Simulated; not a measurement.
# GeF (quartet): PBE, revPBE, r2SCAN, PBE0, B3LYP, wB97M-V over vertical spin and charge gaps, cc-pVDZ, part 2 of 3

Gaussian basis; cc-pVDZ, all electrons in the functionals. Earlier steps stand in the parts before.

## 14. r2SCAN, charge 1, quintet

File in.yaml:

```yaml
crystal:
  periodic: [false, false, false]
  atoms:
    - {symbol: Ge, position_ang: [0.000000, 0.000000, 0.000000]}
    - {symbol: F, position_ang: [0.000000, 0.000000, 1.762500]}
basis:
  gaussian: {orbitals: cc-pVDZ}
total_charge: 1
magnetization: {spin_polarized: true, initial_magnetization: 4}
hamiltonian: {xc: {name: r2SCAN}}
```

Run with:

```console
$ dft run in.yaml --threads 1 --pin off --events-out ev --progress --plain --max-ram 2393MiB
```

Output, shortened:

```text
Functional definition: r2SCAN
  name "r2SCAN"
  cite "Furness, Kaplan, Ning, Perdew & Sun, J. Phys. Chem. Lett. 11, 8208 (2020) doi:10.1021/acs.jpclett.0c02405"
  cite "Furness, Kaplan, Ning, Perdew & Sun, J. Phys. Chem. Lett. 11, 9248 (2020) doi:10.1021/acs.jpclett.0c03077"
  parent r2scan
[...]
460 factors; integrals over basis functions are off by at most 9.2e-4 eV
[...]
mean field -59213.59925225 eV, -2176.0596361009 hartree, gradient 7.3e-5 eV, S^2 6.003881; 0 other end points of the search recorded, 0 dependent functions left out
reference -59213.59926155 eV, -2176.0596364430 hartree; 22, 18 occupied and 19, 23 virtual orbitals, 460 factors
Total energy: -59213.59926155 eV, -2176.0596364430 hartree
```

Run time: 1.8 s. Hardware: 1 thread of Arm Neoverse V2, shared host.

From the report: ⟨S²⟩ of the determinant 6.004 (pure quintet: 6.00).

From charge 0, quartet: +343.6 kcal/mol.

## 15. PBE0, charge 0, quartet

File in.yaml:

```yaml
crystal:
  periodic: [false, false, false]
  atoms:
    - {symbol: Ge, position_ang: [0.000000, 0.000000, 0.000000]}
    - {symbol: F, position_ang: [0.000000, 0.000000, 1.762500]}
basis:
  gaussian: {orbitals: cc-pVDZ}
magnetization: {spin_polarized: true, initial_magnetization: 3}
hamiltonian: {xc: {name: PBE0}}
output: {forces: true, orbitals: {seedname: orbitals}}
```

Launched as before.

Output, shortened:

```text
Functional definition: PBE0
  name "PBE0"
  cite "Adamo & Barone, J. Chem. Phys. 110, 6158 (1999) doi:10.1063/1.478522"
  cite "Perdew, Burke & Ernzerhof, Phys. Rev. Lett. 77, 3865 (1996) doi:10.1103/PhysRevLett.77.3865"
  parent pbe
[...]
460 factors; integrals over basis functions are off by at most 9.2e-4 eV
[...]
mean field -59220.11621812 eV, -2176.2991301795 hartree, gradient 4.0e-5 eV, S^2 3.753315; 0 other end points of the search recorded, 0 dependent functions left out
[...]
reference -59220.11623906 eV, -2176.2991309490 hartree; 22, 19 occupied and 19, 22 virtual orbitals, 460 factors
Total energy: -59220.11623906 eV, -2176.2991309490 hartree
Atom 0 at     0.000000     0.000000     0.000000 Å, force    -0.000000    -0.000000    -0.779738 eV/Å
Atom 1 at     0.000000     0.000000     1.762500 Å, force     0.000000     0.000000     0.779738 eV/Å
Dipole moment:     0.000000     0.000000    -0.362456 e Å
```

Wall time 1.2 s (1 thread of Arm Neoverse V2, shared host).

From the report: ⟨S²⟩ of the determinant 3.753 (pure quartet: 3.75).

## 16. PBE0, charge 0, doublet

in.yaml: that of step 15 with these lines changed.

```diff
@@ -7,3 +7,3 @@
   gaussian: {orbitals: cc-pVDZ}
-magnetization: {spin_polarized: true, initial_magnetization: 3}
+magnetization: {spin_polarized: true, initial_magnetization: 1}
 hamiltonian: {xc: {name: PBE0}}
```

Same command.

Output, shortened:

```text
Functional definition: PBE0
  name "PBE0"
  cite "Adamo & Barone, J. Chem. Phys. 110, 6158 (1999) doi:10.1063/1.478522"
  cite "Perdew, Burke & Ernzerhof, Phys. Rev. Lett. 77, 3865 (1996) doi:10.1103/PhysRevLett.77.3865"
  parent pbe
[...]
460 factors; integrals over basis functions are off by at most 9.2e-4 eV
[...]
mean field -59224.11747803 eV, -2176.4461737690 hartree, gradient 8.1e-5 eV, S^2 0.753495; 0 other end points of the search recorded, 0 dependent functions left out
[...]
reference -59224.11749697 eV, -2176.4461744651 hartree; 21, 20 occupied and 20, 21 virtual orbitals, 460 factors
Total energy: -59224.11749697 eV, -2176.4461744651 hartree
Atom 0 at     0.000000     0.000000     0.000000 Å, force     0.000000    -0.000000    -0.279621 eV/Å
Atom 1 at     0.000000     0.000000     1.762500 Å, force     0.000000     0.000000     0.279621 eV/Å
Dipole moment:     0.000000     0.000000    -0.381037 e Å
```

It took 1.3 s on 1 thread of Arm Neoverse V2, shared host.

From the report: ⟨S²⟩ of the determinant 0.753 (pure doublet: 0.75).

From charge 0, quartet: -92.3 kcal/mol.

## 17. PBE0, charge 0, sextet

in.yaml: that of step 16 with these lines changed.

```diff
@@ -7,3 +7,3 @@
   gaussian: {orbitals: cc-pVDZ}
-magnetization: {spin_polarized: true, initial_magnetization: 1}
+magnetization: {spin_polarized: true, initial_magnetization: 5}
 hamiltonian: {xc: {name: PBE0}}
```

The command is unchanged.

Output, shortened:

```text
Functional definition: PBE0
  name "PBE0"
  cite "Adamo & Barone, J. Chem. Phys. 110, 6158 (1999) doi:10.1063/1.478522"
  cite "Perdew, Burke & Ernzerhof, Phys. Rev. Lett. 77, 3865 (1996) doi:10.1103/PhysRevLett.77.3865"
  parent pbe
[...]
460 factors; integrals over basis functions are off by at most 9.2e-4 eV
[...]
mean field -59211.18415972 eV, -2175.9708830877 hartree, gradient 8.6e-5 eV, S^2 8.752438; 1 other end points of the search recorded, 0 dependent functions left out
[...]
reference -59211.18418095 eV, -2175.9708838679 hartree; 23, 18 occupied and 18, 23 virtual orbitals, 460 factors
Total energy: -59211.18418095 eV, -2175.9708838679 hartree
Atom 0 at     0.000000     0.000000     0.000000 Å, force    -0.000000    -0.000000   -10.449237 eV/Å
Atom 1 at     0.000000     0.000000     1.762500 Å, force     0.000000     0.000000    10.449237 eV/Å
Dipole moment:     0.000000     0.000000     0.507837 e Å
```

Run time: 1.7 s. Hardware: 1 thread of Arm Neoverse V2, shared host.

From the report: ⟨S²⟩ of the determinant 8.752 (pure sextet: 8.75).

From charge 0, quartet: +206.0 kcal/mol.

## 18. PBE0, charge 1, triplet

in.yaml: that of step 17 with these lines changed.

```diff
@@ -7,3 +7,4 @@
   gaussian: {orbitals: cc-pVDZ}
-magnetization: {spin_polarized: true, initial_magnetization: 5}
+total_charge: 1
+magnetization: {spin_polarized: true, initial_magnetization: 2}
 hamiltonian: {xc: {name: PBE0}}
```

The command is unchanged.

Output, shortened:

```text
Functional definition: PBE0
  name "PBE0"
  cite "Adamo & Barone, J. Chem. Phys. 110, 6158 (1999) doi:10.1063/1.478522"
  cite "Perdew, Burke & Ernzerhof, Phys. Rev. Lett. 77, 3865 (1996) doi:10.1103/PhysRevLett.77.3865"
  parent pbe
[...]
460 factors; integrals over basis functions are off by at most 9.2e-4 eV
[...]
mean field -59211.80556388 eV, -2175.9937192692 hartree, gradient 1.3e-5 eV, S^2 2.007392; 2 other end points of the search recorded, 0 dependent functions left out
[...]
reference -59211.80558398 eV, -2175.9937200079 hartree; 21, 19 occupied and 20, 22 virtual orbitals, 460 factors
Total energy: -59211.80558398 eV, -2175.9937200079 hartree
Atom 0 at     0.000000     0.000000     0.000000 Å, force    -0.000000    -0.000000    -0.044945 eV/Å
Atom 1 at     0.000000     0.000000     1.762500 Å, force    -0.000000     0.000000     0.044945 eV/Å
Dipole moment:     0.000000     0.000000    -0.583726 e Å
```

Run time: 1.8 s. Hardware: 1 thread of Arm Neoverse V2, shared host.

From the report: ⟨S²⟩ of the determinant 2.007 (pure triplet: 2.00).

From charge 0, quartet: +191.6 kcal/mol.

## 19. PBE0, charge 1, quintet

in.yaml: that of step 18 with these lines changed.

```diff
@@ -8,4 +8,4 @@
 total_charge: 1
-magnetization: {spin_polarized: true, initial_magnetization: 2}
+magnetization: {spin_polarized: true, initial_magnetization: 4}
 hamiltonian: {xc: {name: PBE0}}
-output: {forces: true, orbitals: {seedname: orbitals}}
+output: {orbitals: {seedname: orbitals}}
```

Same command.

Output, shortened:

```text
Functional definition: PBE0
  name "PBE0"
  cite "Adamo & Barone, J. Chem. Phys. 110, 6158 (1999) doi:10.1063/1.478522"
  cite "Perdew, Burke & Ernzerhof, Phys. Rev. Lett. 77, 3865 (1996) doi:10.1103/PhysRevLett.77.3865"
  parent pbe
[...]
460 factors; integrals over basis functions are off by at most 9.2e-4 eV
[...]
mean field -59205.30319033 eV, -2175.7547614488 hartree, gradient 5.5e-5 eV, S^2 6.002368; 1 other end points of the search recorded, 0 dependent functions left out
reference -59205.30321149 eV, -2175.7547622264 hartree; 22, 18 occupied and 19, 23 virtual orbitals, 460 factors
Total energy: -59205.30321149 eV, -2175.7547622264 hartree
```

Run time: 1.3 s. Hardware: 1 thread of Arm Neoverse V2, shared host.

From the report: ⟨S²⟩ of the determinant 6.002 (pure quintet: 6.00).

From charge 0, quartet: +341.6 kcal/mol.

The fields below are evaluated on a grid from the run's orbitals.

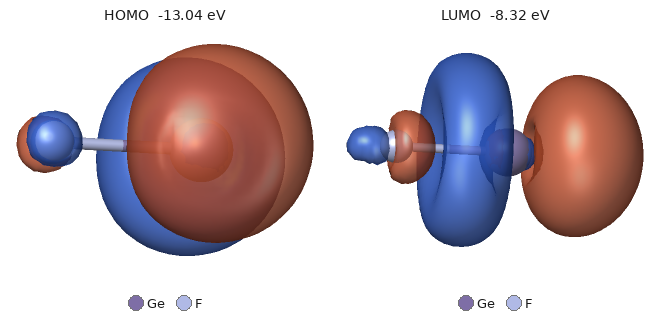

PBE0/cc-pVDZ orbitals (alpha spin) near the gap, drawn at the value that encloses 70 % of each; the two colours are the two signs.

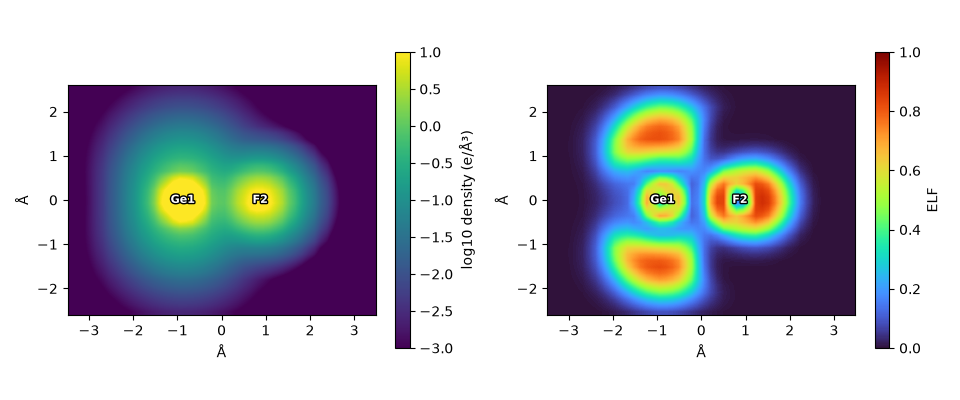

Density (left) and ELF (right) in a plane through or near 2 of the atoms.

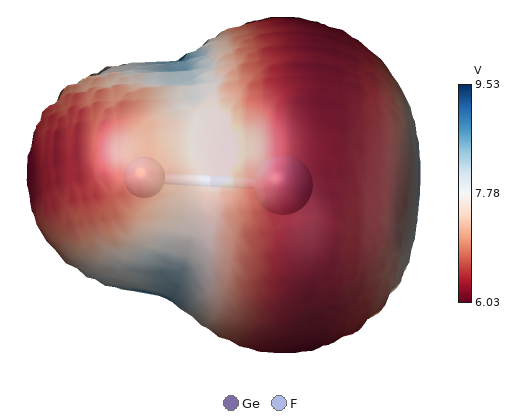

Electrostatic potential on the surface of density 0.002 e/bohr³; red is low, blue high. It runs from 6.03 to 9.53 V.

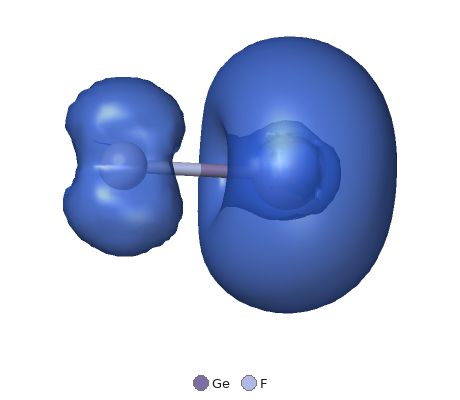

Spin density at ±0.1 e/Å³ (alpha excess blue, beta excess red).

## 20. B3LYP, charge 0, quartet

File in.yaml:

```yaml
crystal:
  periodic: [false, false, false]
  atoms:
    - {symbol: Ge, position_ang: [0.000000, 0.000000, 0.000000]}
    - {symbol: F, position_ang: [0.000000, 0.000000, 1.762500]}
basis:
  gaussian: {orbitals: cc-pVDZ}
magnetization: {spin_polarized: true, initial_magnetization: 3}
hamiltonian: {xc: {name: B3LYP}}
```

Launched as before.

Output, shortened:

```text
Functional definition: B3LYP
  name "B3LYP"
  cite "Stephens, Devlin, Chabalowski & Frisch, J. Phys. Chem. 98, 11623 (1994) doi:10.1021/j100096a001"
  cite "Becke, Phys. Rev. A 38, 3098 (1988) doi:10.1103/PhysRevA.38.3098"
  cite "Lee, Yang & Parr, Phys. Rev. B 37, 785 (1988) doi:10.1103/PhysRevB.37.785"
  cite "Vosko, Wilk & Nusair, Can. J. Phys. 58, 1200 (1980) doi:10.1139/p80-159"
[...]
460 factors; integrals over basis functions are off by at most 9.2e-4 eV
[...]
mean field -59230.81007146 eV, -2176.6921220413 hartree, gradient 1.4e-5 eV, S^2 3.753189; 0 other end points of the search recorded, 0 dependent functions left out
reference -59230.81023487 eV, -2176.6921280464 hartree; 22, 19 occupied and 19, 22 virtual orbitals, 460 factors
Total energy: -59230.81023487 eV, -2176.6921280464 hartree
```

Wall time 0.99 s (1 thread of Arm Neoverse V2, shared host).

From the report: ⟨S²⟩ of the determinant 3.753 (pure quartet: 3.75).

## 21. B3LYP, charge 0, doublet

in.yaml: that of step 20 with these lines changed.

```diff
@@ -7,3 +7,3 @@
   gaussian: {orbitals: cc-pVDZ}
-magnetization: {spin_polarized: true, initial_magnetization: 3}
+magnetization: {spin_polarized: true, initial_magnetization: 1}
 hamiltonian: {xc: {name: B3LYP}}
```

The command is unchanged.

Output, shortened:

```text
Functional definition: B3LYP
  name "B3LYP"
  cite "Stephens, Devlin, Chabalowski & Frisch, J. Phys. Chem. 98, 11623 (1994) doi:10.1021/j100096a001"
  cite "Becke, Phys. Rev. A 38, 3098 (1988) doi:10.1103/PhysRevA.38.3098"
  cite "Lee, Yang & Parr, Phys. Rev. B 37, 785 (1988) doi:10.1103/PhysRevB.37.785"
  cite "Vosko, Wilk & Nusair, Can. J. Phys. 58, 1200 (1980) doi:10.1139/p80-159"
[...]
460 factors; integrals over basis functions are off by at most 9.2e-4 eV
[...]
mean field -59235.14620197 eV, -2176.8514718981 hartree, gradient 1.7e-5 eV, S^2 0.752247; 2 other end points of the search recorded, 0 dependent functions left out
reference -59235.14636073 eV, -2176.8514777325 hartree; 21, 20 occupied and 20, 21 virtual orbitals, 460 factors
Total energy: -59235.14636073 eV, -2176.8514777325 hartree
```

Run time: 1.7 s. Hardware: 1 thread of Arm Neoverse V2, shared host.

From the report: ⟨S²⟩ of the determinant 0.752 (pure doublet: 0.75).

From charge 0, quartet: -100.0 kcal/mol.

## 22. B3LYP, charge 0, sextet

in.yaml: that of step 21 with these lines changed.

```diff
@@ -7,3 +7,3 @@
   gaussian: {orbitals: cc-pVDZ}
-magnetization: {spin_polarized: true, initial_magnetization: 1}
+magnetization: {spin_polarized: true, initial_magnetization: 5}
 hamiltonian: {xc: {name: B3LYP}}
```

Launched as before.

Output, shortened:

```text
Functional definition: B3LYP
  name "B3LYP"
  cite "Stephens, Devlin, Chabalowski & Frisch, J. Phys. Chem. 98, 11623 (1994) doi:10.1021/j100096a001"
  cite "Becke, Phys. Rev. A 38, 3098 (1988) doi:10.1103/PhysRevA.38.3098"
  cite "Lee, Yang & Parr, Phys. Rev. B 37, 785 (1988) doi:10.1103/PhysRevB.37.785"
  cite "Vosko, Wilk & Nusair, Can. J. Phys. 58, 1200 (1980) doi:10.1139/p80-159"
[...]
460 factors; integrals over basis functions are off by at most 9.2e-4 eV
[...]
mean field -59221.51437567 eV, -2176.3505115217 hartree, gradient 3.0e-5 eV, S^2 8.752182; 1 other end points of the search recorded, 0 dependent functions left out
reference -59221.51454228 eV, -2176.3505176443 hartree; 23, 18 occupied and 18, 23 virtual orbitals, 460 factors
Total energy: -59221.51454228 eV, -2176.3505176443 hartree
```

Run time: 1.4 s. Hardware: 1 thread of Arm Neoverse V2, shared host.

From the report: ⟨S²⟩ of the determinant 8.752 (pure sextet: 8.75).

From charge 0, quartet: +214.4 kcal/mol.

## 23. B3LYP, charge 1, triplet

in.yaml: that of step 22 with these lines changed.

```diff
@@ -7,3 +7,4 @@
   gaussian: {orbitals: cc-pVDZ}
-magnetization: {spin_polarized: true, initial_magnetization: 5}
+total_charge: 1
+magnetization: {spin_polarized: true, initial_magnetization: 2}
 hamiltonian: {xc: {name: B3LYP}}
```

The command is unchanged.

Output, shortened:

```text
Functional definition: B3LYP
  name "B3LYP"
  cite "Stephens, Devlin, Chabalowski & Frisch, J. Phys. Chem. 98, 11623 (1994) doi:10.1021/j100096a001"
  cite "Becke, Phys. Rev. A 38, 3098 (1988) doi:10.1103/PhysRevA.38.3098"
  cite "Lee, Yang & Parr, Phys. Rev. B 37, 785 (1988) doi:10.1103/PhysRevB.37.785"
  cite "Vosko, Wilk & Nusair, Can. J. Phys. 58, 1200 (1980) doi:10.1139/p80-159"
[...]
460 factors; integrals over basis functions are off by at most 9.2e-4 eV
[...]
mean field -59222.65871861 eV, -2176.3925653491 hartree, gradient 1.5e-5 eV, S^2 2.005931; 4 other end points of the search recorded, 0 dependent functions left out
reference -59222.65887536 eV, -2176.3925711095 hartree; 21, 19 occupied and 20, 22 virtual orbitals, 460 factors
Total energy: -59222.65887536 eV, -2176.3925711095 hartree
```

It took 2.2 s on 1 thread of Arm Neoverse V2, shared host.

From the report: ⟨S²⟩ of the determinant 2.006 (pure triplet: 2.00).

From charge 0, quartet: +188.0 kcal/mol.

## 24. B3LYP, charge 1, quintet

in.yaml: that of step 23 with these lines changed.

```diff
@@ -8,3 +8,3 @@
 total_charge: 1
-magnetization: {spin_polarized: true, initial_magnetization: 2}
+magnetization: {spin_polarized: true, initial_magnetization: 4}
 hamiltonian: {xc: {name: B3LYP}}
```

The command is unchanged.

Output, shortened:

```text
Functional definition: B3LYP
  name "B3LYP"
  cite "Stephens, Devlin, Chabalowski & Frisch, J. Phys. Chem. 98, 11623 (1994) doi:10.1021/j100096a001"
  cite "Becke, Phys. Rev. A 38, 3098 (1988) doi:10.1103/PhysRevA.38.3098"
  cite "Lee, Yang & Parr, Phys. Rev. B 37, 785 (1988) doi:10.1103/PhysRevB.37.785"
  cite "Vosko, Wilk & Nusair, Can. J. Phys. 58, 1200 (1980) doi:10.1139/p80-159"
[...]
460 factors; integrals over basis functions are off by at most 9.2e-4 eV
[...]
mean field -59215.76157265 eV, -2176.1390999101 hartree, gradient 4.2e-5 eV, S^2 6.002191; 1 other end points of the search recorded, 0 dependent functions left out
reference -59215.76173485 eV, -2176.1391058709 hartree; 22, 18 occupied and 19, 23 virtual orbitals, 460 factors
Total energy: -59215.76173485 eV, -2176.1391058709 hartree
```

Wall time 1.3 s (1 thread of Arm Neoverse V2, shared host).

From the report: ⟨S²⟩ of the determinant 6.002 (pure quintet: 6.00).

From charge 0, quartet: +347.0 kcal/mol.

(Part 2 of 3 ends here.)
